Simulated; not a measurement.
# CeAs2Rh2: parallel and opposed starts, part 3 of 3

A self-consistent run ends on one state, which hangs on the start. Several orders of CeAs2Rh2 are therefore started and their energies compared.

Plane-wave spin-polarised DFT; first run at PBE with U = 6 eV on Ce f; each input names its own settings.

So far, largest site moment (μB): step 2 (order 1, typed as ferro ++) 0.997; step 3 (run 2 (antiferro +−)) 0.998; step 4 (order 3, typed as antiferro q=(1/2,1/2,0) +−+−) 0.998.

In doubt: a part-filled 4f shell, where there is one, can sit in one of many states (step 8), so energies may not be the lowest and differences between runs may mislead.

### Step 5. Start 4: antiferro q=(0,0,1/2) +−−+

Level of this step: PBE with U = 6 eV on Ce f; plane-wave spin-polarised DFT, collinear, default PAW files, self-consistent single point.

To compare like with like, the orbital state of the lowest run so far is carried over.

The cell is doubled to 20 atoms to hold this order.

This run holds the same structure in another cell (a 8.591 → 4.296 Å, b 6.075 → 4.296 Å, c 9.876 → 19.752 Å, γ 45.0 → 90.0°).

input.yaml

```yaml
crystal:
  lattice:
    - [4.29569885, 0.0, 0.0]
    - [0.0, 4.29569885, 0.0]
    - [0.0, 0.0, 19.75168956]
  atoms:
    - { symbol: Ce, position: [0.0, 0.5, 0.127067175], spin: 1.0 }
    - { symbol: Ce, position: [0.0, 0.5, 0.627067175], spin: -1.0 }
    - { symbol: Ce, position: [0.5, 0.0, 0.372932825], spin: -1.0 }
    - { symbol: Ce, position: [0.5, 0.0, 0.872932825], spin: 1.0 }
    - { symbol: As, position: [0.0, 0.0, 0.25] }
    - { symbol: As, position: [0.0, 0.0, 0.75] }
    - { symbol: As, position: [0.5, 0.5, 0.25] }
    - { symbol: As, position: [0.5, 0.5, 0.75] }
    - { symbol: As, position: [0.0, 0.5, 0.431619725] }
    - { symbol: As, position: [0.0, 0.5, 0.931619725] }
    - { symbol: As, position: [0.5, 0.0, 0.068380275] }
    - { symbol: As, position: [0.5, 0.0, 0.568380275] }
    - { symbol: Rh, position: [0.0, 0.0, 0.0] }
    - { symbol: Rh, position: [0.0, 0.0, 0.5] }
    - { symbol: Rh, position: [0.5, 0.5, 0.0] }
    - { symbol: Rh, position: [0.5, 0.5, 0.5] }
    - { symbol: Rh, position: [0.0, 0.5, 0.309140755] }
    - { symbol: Rh, position: [0.0, 0.5, 0.809140755] }
    - { symbol: Rh, position: [0.5, 0.0, 0.190859245] }
    - { symbol: Rh, position: [0.5, 0.0, 0.690859245] }
magnetization:
  spin_polarized: true
kpoints:
  mp_grid: { grid: [10, 10, 3] }
hamiltonian:
  xc: pbe
  hubbard:
    occupation_matrices:
      a0_more:
        matrix:
          - [0.0077, 0.0, 0.0, 0.0003, 0.0, 0.0, 0.0]
          - [0.0, 0.6327, 0.0, 0.0, 0.0, 0.4751, 0.0002]
          - [0.0, 0.0, 0.0055, 0.0, 0.0, 0.0, -0.0013]
          - [0.0003, 0.0, 0.0, 0.0093, 0.0, 0.0, 0.0]
          - [0.0, 0.0, 0.0, 0.0, 0.0071, 0.0, 0.0]
          - [0.0, 0.4751, 0.0, 0.0, 0.0, 0.3642, 0.0002]
          - [0.0, 0.0002, -0.0013, 0.0, 0.0, 0.0002, 0.0059]
      a0_less:
        matrix:
          - [0.0072, 0.0, 0.0, 0.0, 0.0, 0.0, 0.0]
          - [0.0, 0.0044, 0.0, 0.0, 0.0, 0.0005, 0.0]
          - [0.0, 0.0, 0.0049, 0.0, 0.0, 0.0, -0.0011]
          - [0.0, 0.0, 0.0, 0.0081, 0.0, 0.0, 0.0]
          - [0.0, 0.0, 0.0, 0.0, 0.0067, 0.0, 0.0]
          - [0.0, 0.0005, 0.0, 0.0, 0.0, 0.0052, 0.0]
          - [0.0, 0.0, -0.0011, 0.0, 0.0, 0.0, 0.0055]
      a1_more:
        matrix:
          - [0.0077, 0.0, 0.0, -0.0003, 0.0, 0.0, 0.0]
          - [0.0, 0.0055, 0.0, 0.0, 0.0, 0.0013, 0.0]
          - [0.0, 0.0, 0.6327, 0.0, 0.0, -0.0002, -0.4751]
          - [-0.0003, 0.0, 0.0, 0.0093, 0.0, 0.0, 0.0]
          - [0.0, 0.0, 0.0, 0.0, 0.0071, 0.0, 0.0]
          - [0.0, 0.0013, -0.0002, 0.0, 0.0, 0.0059, 0.0002]
          - [0.0, 0.0, -0.4751, 0.0, 0.0, 0.0002, 0.3642]
      a1_less:
        matrix:
          - [0.0072, 0.0, 0.0, 0.0, 0.0, 0.0, 0.0]
          - [0.0, 0.0049, 0.0, 0.0, 0.0, 0.0011, 0.0]
          - [0.0, 0.0, 0.0044, 0.0, 0.0, 0.0, -0.0005]
          - [0.0, 0.0, 0.0, 0.0081, 0.0, 0.0, 0.0]
          - [0.0, 0.0, 0.0, 0.0, 0.0067, 0.0, 0.0]
          - [0.0, 0.0011, 0.0, 0.0, 0.0, 0.0055, 0.0]
          - [0.0, 0.0, -0.0005, 0.0, 0.0, 0.0, 0.0052]
    sites:
      - { site: 0, l: f, u_eff: 6.0, starting_ns: [{ spin: up, occupation_matrix: a0_more }, { spin: down, occupation_matrix: a0_less }] }
      - { site: 1, l: f, u_eff: 6.0, starting_ns: [{ spin: up, occupation_matrix: a0_less }, { spin: down, occupation_matrix: a0_more }] }
      - { site: 2, l: f, u_eff: 6.0, starting_ns: [{ spin: up, occupation_matrix: a1_less }, { spin: down, occupation_matrix: a1_more }] }
      - { site: 3, l: f, u_eff: 6.0, starting_ns: [{ spin: up, occupation_matrix: a1_more }, { spin: down, occupation_matrix: a1_less }] }
scf:
  occupations: { method: fermi_dirac, width: 0.05 }
  lower_state_search: "off"
checkpoint:
  write: ground.run
  compress: false
  write_wavefunctions: false
  write_every: 100000
```

Launch:

```
> dft run input.yaml --threads 8 --pin off --max-ram 15360MiB --backend cpu --events-out ev --progress --plain --runs-dir out
```

Numbers of over 12 decimals in the logs are rounded to 6 here.

What it wrote:

```text
[...]
SCF iter  19: F=—  HF=-116389.800496 eV  |F-HF|=—  |Δ(HF+E_count)|=   4.64e-8  Δρ=3.02e-6 (↑3.02e-6 ↓2.65e-6)  dr2=2.70e-7  dr2_m=2.36e-9  M=-0.000 μB ∫|m|=4.406 μB  β_m=0.89  ethr=8.06e-11  ⟨swp⟩=2.3  Hψ=31775  notcnv=0
SCF iter  20: F=—  HF=-116389.800496 eV  |F-HF|=—  |Δ(HF+E_count)|=   6.90e-8  Δρ=2.65e-6 (↑1.88e-6 ↓2.65e-6)  dr2=2.36e-7  dr2_m=2.45e-9  M=-0.000 μB ∫|m|=4.406 μB  β_m=0.76  ethr=3.29e-11  ⟨swp⟩=4.3  Hψ=61621  notcnv=0
Error: SIGTERM received: cancelled by the caller after 20 completed SCF iterations
```

Wall time 4.7 min (8 threads of Arm Neoverse V2, shared host); peak memory 7.7 GiB.

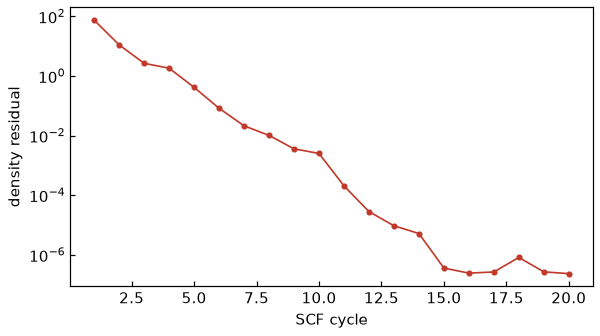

Residual by cycle in this run.

The run was cut off at its time limit.

After 20 cycles the residual stands at 2.4e-7.

The program's message: “Error: SIGTERM received: cancelled by the caller after 20 completed SCF iterations”

### Step 6. Run 5 (antiferro q=(0,0,1/2) +−+−)

To compare like with like, the orbital state of the lowest run so far is carried over.

The cell is doubled to 20 atoms to hold this order.

This run holds the same structure in another cell (a 8.591 → 4.296 Å, b 6.075 → 4.296 Å, c 9.876 → 19.752 Å, γ 45.0 → 90.0°).

Edit input.yaml of step 5 so:

```diff
@@ -8,4 +8,4 @@
     - { symbol: Ce, position: [0.0, 0.5, 0.627067175], spin: -1.0 }
-    - { symbol: Ce, position: [0.5, 0.0, 0.372932825], spin: -1.0 }
-    - { symbol: Ce, position: [0.5, 0.0, 0.872932825], spin: 1.0 }
+    - { symbol: Ce, position: [0.5, 0.0, 0.372932825], spin: 1.0 }
+    - { symbol: Ce, position: [0.5, 0.0, 0.872932825], spin: -1.0 }
     - { symbol: As, position: [0.0, 0.0, 0.25] }
@@ -73,4 +73,4 @@
       - { site: 1, l: f, u_eff: 6.0, starting_ns: [{ spin: up, occupation_matrix: a0_less }, { spin: down, occupation_matrix: a0_more }] }
-      - { site: 2, l: f, u_eff: 6.0, starting_ns: [{ spin: up, occupation_matrix: a1_less }, { spin: down, occupation_matrix: a1_more }] }
-      - { site: 3, l: f, u_eff: 6.0, starting_ns: [{ spin: up, occupation_matrix: a1_more }, { spin: down, occupation_matrix: a1_less }] }
+      - { site: 2, l: f, u_eff: 6.0, starting_ns: [{ spin: up, occupation_matrix: a1_more }, { spin: down, occupation_matrix: a1_less }] }
+      - { site: 3, l: f, u_eff: 6.0, starting_ns: [{ spin: up, occupation_matrix: a1_less }, { spin: down, occupation_matrix: a1_more }] }
 scf:
```

What it wrote:

```text
[...]
SCF iter  16: F=—  HF=-116389.800064 eV  |F-HF|=—  |Δ(HF+E_count)|=   2.40e-7  Δρ=3.46e-6 (↑3.45e-6 ↓3.46e-6)  dr2=3.18e-7  dr2_m=5.02e-9  M=-0.000 μB ∫|m|=4.381 μB  β_m=0.96  ethr=2.39e-11  ⟨swp⟩=5.0  Hψ=71731  notcnv=0
SCF iter  17: F=—  HF=-116389.800064 eV  |F-HF|=—  |Δ(HF+E_count)|=   3.46e-7  Δρ=4.54e-6 (↑4.54e-6 ↓4.54e-6)  dr2=7.91e-7  dr2_m=1.20e-9  M=0.000 μB ∫|m|=4.381 μB  β_m=0.89  ethr=2.39e-11  ⟨swp⟩=2.0  Hψ=38340  notcnv=0
SCF iter  18: F=—  HF=-116389.800064 eV  |F-HF|=—  |Δ(HF+E_count)|=   2.98e-8  Δρ=2.32e-6 (↑2.32e-6 ↓2.32e-6)  dr2=1.95e-7  dr2_m=3.53e-10  M=0.000 μB ∫|m|=4.381 μB  β_m=0.94  ethr=2.39e-11  ⟨swp⟩=2.0  Hψ=31272  notcnv=0
```

Wall time 4.9 min (8 threads); peak memory 7.8 GiB.

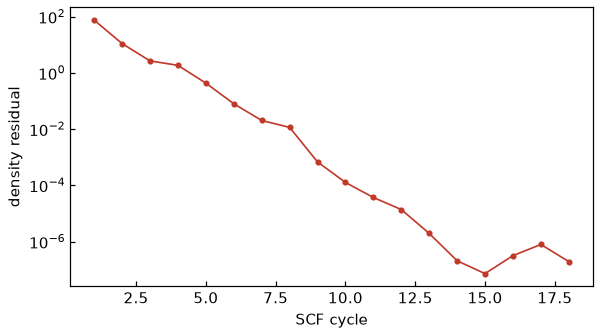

Residual by cycle in this run.

The run was cut off at its time limit.

After 18 cycles the residual stands at 2.0e-7.

### Step 7. Run 6 (antiferro +−)

The same order again, its shells started from the orbital state of the lowest run.

input.yaml

```yaml
crystal:
  lattice:
    - [4.29569885, 0.0, 0.0]
    - [0.0, 4.29569885, 0.0]
    - [0.0, 0.0, 9.87584478]
  atoms:
    - { symbol: Ce, position: [0.0, 0.5, 0.25413435], spin: 1.0 }
    - { symbol: Ce, position: [0.5, 0.0, 0.74586565], spin: -1.0 }
    - { symbol: As, position: [0.0, 0.0, 0.5] }
    - { symbol: As, position: [0.5, 0.5, 0.5] }
    - { symbol: As, position: [0.0, 0.5, 0.86323945] }
    - { symbol: As, position: [0.5, 0.0, 0.13676055] }
    - { symbol: Rh, position: [0.0, 0.0, 0.0] }
    - { symbol: Rh, position: [0.5, 0.5, 0.0] }
    - { symbol: Rh, position: [0.0, 0.5, 0.61828151] }
    - { symbol: Rh, position: [0.5, 0.0, 0.38171849] }
magnetization:
  spin_polarized: true
kpoints:
  mp_grid: { grid: [10, 10, 6] }
hamiltonian:
  xc: pbe
  hubbard:
    occupation_matrices:
      a0_more:
        matrix:
          - [0.0077, 0.0, 0.0, 0.0003, 0.0, 0.0, 0.0]
          - [0.0, 0.6327, 0.0, 0.0, 0.0, 0.4751, 0.0002]
          - [0.0, 0.0, 0.0055, 0.0, 0.0, 0.0, -0.0013]
          - [0.0003, 0.0, 0.0, 0.0093, 0.0, 0.0, 0.0]
          - [0.0, 0.0, 0.0, 0.0, 0.0071, 0.0, 0.0]
          - [0.0, 0.4751, 0.0, 0.0, 0.0, 0.3642, 0.0002]
          - [0.0, 0.0002, -0.0013, 0.0, 0.0, 0.0002, 0.0059]
      a0_less:
        matrix:
          - [0.0072, 0.0, 0.0, 0.0, 0.0, 0.0, 0.0]
          - [0.0, 0.0044, 0.0, 0.0, 0.0, 0.0005, 0.0]
          - [0.0, 0.0, 0.0049, 0.0, 0.0, 0.0, -0.0011]
          - [0.0, 0.0, 0.0, 0.0081, 0.0, 0.0, 0.0]
          - [0.0, 0.0, 0.0, 0.0, 0.0067, 0.0, 0.0]
          - [0.0, 0.0005, 0.0, 0.0, 0.0, 0.0052, 0.0]
          - [0.0, 0.0, -0.0011, 0.0, 0.0, 0.0, 0.0055]
      a1_more:
        matrix:
          - [0.0077, 0.0, 0.0, -0.0003, 0.0, 0.0, 0.0]
          - [0.0, 0.0055, 0.0, 0.0, 0.0, 0.0013, 0.0]
          - [0.0, 0.0, 0.6327, 0.0, 0.0, -0.0002, -0.4751]
          - [-0.0003, 0.0, 0.0, 0.0093, 0.0, 0.0, 0.0]
          - [0.0, 0.0, 0.0, 0.0, 0.0071, 0.0, 0.0]
          - [0.0, 0.0013, -0.0002, 0.0, 0.0, 0.0059, 0.0002]
          - [0.0, 0.0, -0.4751, 0.0, 0.0, 0.0002, 0.3642]
      a1_less:
        matrix:
          - [0.0072, 0.0, 0.0, 0.0, 0.0, 0.0, 0.0]
          - [0.0, 0.0049, 0.0, 0.0, 0.0, 0.0011, 0.0]
          - [0.0, 0.0, 0.0044, 0.0, 0.0, 0.0, -0.0005]
          - [0.0, 0.0, 0.0, 0.0081, 0.0, 0.0, 0.0]
          - [0.0, 0.0, 0.0, 0.0, 0.0067, 0.0, 0.0]
          - [0.0, 0.0011, 0.0, 0.0, 0.0, 0.0055, 0.0]
          - [0.0, 0.0, -0.0005, 0.0, 0.0, 0.0, 0.0052]
    sites:
      - { site: 0, l: f, u_eff: 6.0, starting_ns: [{ spin: up, occupation_matrix: a0_more }, { spin: down, occupation_matrix: a0_less }] }
      - { site: 1, l: f, u_eff: 6.0, starting_ns: [{ spin: up, occupation_matrix: a1_less }, { spin: down, occupation_matrix: a1_more }] }
scf:
  occupations: { method: fermi_dirac, width: 0.05 }
  lower_state_search: "off"
checkpoint:
  write: ground.run
  compress: false
  write_wavefunctions: false
  write_every: 100000
```

What it wrote:

```text
[...]
preconditioner: auto → Kerker (q_TF=auto, 2.647 Å⁻¹)  [metal: Δε(μ)=0.004 eV  Ē_g=9.029 eV  σ=0.050 eV  W_gap=0.02  n_scr=56 (ndim 8)  ℏωp=24.0 eV  f_vac=0.001  D(μ)=6.58/eV (n_scr^D=56)]
spin=Collinear: Kerker preconditioning applied to the charge; magnetization (m = ρ↑ − ρ↓) channel mixes plain (no charge-response kernel on spin).
[key lines of the parts left out:]
SCF converged after 16 iterations
Magnetization: -0.0000 μB (76.0000 up, 76.0000 down)
Free energy (F): -58194.900304 eV
Fermi energy:    16.888486 eV
```

Elapsed: 4.1 min, on 8 threads; peak memory 5.7 GiB.

The run was cut off at the time limit after its SCF loop had closed; no result of it is taken.

### Step 8. Start 7: ferro ++

The density is converged from the given moments; the state reached depends on that start.

The same order again, its shells started from the orbital state of the lowest run.

Edit input.yaml of step 7 so:

```diff
@@ -7,3 +7,3 @@
     - { symbol: Ce, position: [0.0, 0.5, 0.25413435], spin: 1.0 }
-    - { symbol: Ce, position: [0.5, 0.0, 0.74586565], spin: -1.0 }
+    - { symbol: Ce, position: [0.5, 0.0, 0.74586565], spin: 1.0 }
     - { symbol: As, position: [0.0, 0.0, 0.5] }
@@ -62,3 +62,3 @@
       - { site: 0, l: f, u_eff: 6.0, starting_ns: [{ spin: up, occupation_matrix: a0_more }, { spin: down, occupation_matrix: a0_less }] }
-      - { site: 1, l: f, u_eff: 6.0, starting_ns: [{ spin: up, occupation_matrix: a1_less }, { spin: down, occupation_matrix: a1_more }] }
+      - { site: 1, l: f, u_eff: 6.0, starting_ns: [{ spin: up, occupation_matrix: a1_more }, { spin: down, occupation_matrix: a1_less }] }
 scf:
```

What it wrote:

```text
[...]
Crystal: 10 atoms, lattice volume = 182.239 Å³
Basis set: ecut = 420 eV, 3497 PW (Γ)
Bands: 93, of which v1, the nominal top of the filled ones, is band 76 counted from 1 (75 counted from 0)
Symmetry: 4 space group operations
k-points: 124 of 600 (time reversal used)
[...]
Starting moments: Σ|m| = 2 μB on 2 of 10 sites
[...]
k-point 1 ↑: bands = [... 72 lower, 16.0832, 16.0832, 16.4059, 16.5947, 17.2864, 18.1309, 18.1514, 18.3677, ... 15 higher]
  k-point 2 ↑: bands = [... 72 lower, 15.9627, 15.9871, 16.2458, 16.5947, 17.3522, 17.7442, 18.0823, 18.6945, ... 15 higher]
  k-point 123 ↓: bands = [... 72 lower, 15.3381, 15.3381, 15.5159, 15.5557, 16.9898, 16.9969, 19.8278, 19.8279, ... 15 higher]
Occupation matrices written to <dir>
[key lines of the parts left out:]
SCF converged after 18 iterations (16 of them on 93 bands)
Magnetization: 2.0447 μB (77.0223 up, 74.9777 down)
Free energy (F): -58194.900093 eV
Fermi energy:    16.888661 eV
```

The job ended after 2.6 min (8 threads; peak memory 3.7 GiB).

The run ends ferromagnetic, with moments up to 0.997 μB.

It ends on the same state as the earlier run of this order.

### Step 9. Ranking

Lowest of the starts tried; no proof of the ground state. Ranking, by row:

| typed order | final state | order kept | energy over the lowest (meV an atom) | energy (meV a magnetic atom) | largest moment (μB) | net moment (μB a cell) | atoms |
| --- | --- | --- | --- | --- | --- | --- | --- |
| antiferro q=(1/2,1/2,0) +-+- | antiferromagnetic | yes | 0 | 0 | 0.998 | 0 | 20 |
| antiferro +- | antiferromagnetic | yes | 0.006 | 0.03 | 0.998 | 0 | 10 |
| ferro ++ | ferromagnetic | yes | 0.027 | 0.136 | 0.997 | 2.045 | 10 |

### Step 10. Outcome

| Quantity | Value |
| --- | --- |
| lowest state found | antiferromagnetic (typed antiferro q=(1/2,1/2,0) +−+−) |
| largest site moment in that state | 0.998 μB |
| net moment a cell in that state | 0 μB |
| next state | antiferromagnetic, 0.0304 meV a magnetic atom higher |

In words: Of the runs that finished, the antiferromagnetic state from the start «antiferro q=(1/2,1/2,0) +−+−» lies lowest, with moments up to 0.998 μB, 0.030 meV a magnetic atom below the next, another antiferromagnetic state. The two lowest states lie so close that the mesh, the functional or spin–orbit coupling could swap them. The moments on Ce change by no more than 1 % between the orders, so they keep their size. Not in the ranking, since the run did not finish: «antiferro q=(0,0,1/2) +−−+» and «antiferro q=(0,0,1/2) +−+−». These are free energies at a smearing of 0.05 eV; extrapolated to zero width the step to the next state is 0.0101 meV a magnetic atom.

To bear in mind: Only free energies at a smearing of 0.05 eV are compared; with states at the Fermi level the differences shift at zero width. Only 3 distinct end states were reached, which is no proof of the ground state: further patterns and wavevectors are not in the ranking. The cell is a computed entry of a database, at its computed volume; whether it is the phase that this substance takes at low temperature was not checked, so the results belong to this structure alone. The program's own search for lower states was off in the run that this rests on. Compounds of Ce, Sm and Yb can be of mixed valence; a U then imposes a local moment that the real crystal need not have. Open f shells have many stationary orbital fillings and no spin–orbit coupling acts here, so the state need not be the lowest and spin-only moments miss the orbital part.

[Logs and program files are shortened in this print: banners, set-up blocks, solver, clock and traceback lines can be left out without a mark of their own.]

[Logs are printed without paths, hosts, clocks, repeated set-up lines and the standing remarks that a program may print on its own settings, such as how far it seeks lower states.]

[Hosts, paths, dates, database ids (printed as entryN), source tags and the programs' standing remarks are cut or masked in the printed files.]

[Where a cell is said to come from a database of computed structures, the database is the Materials Project.]
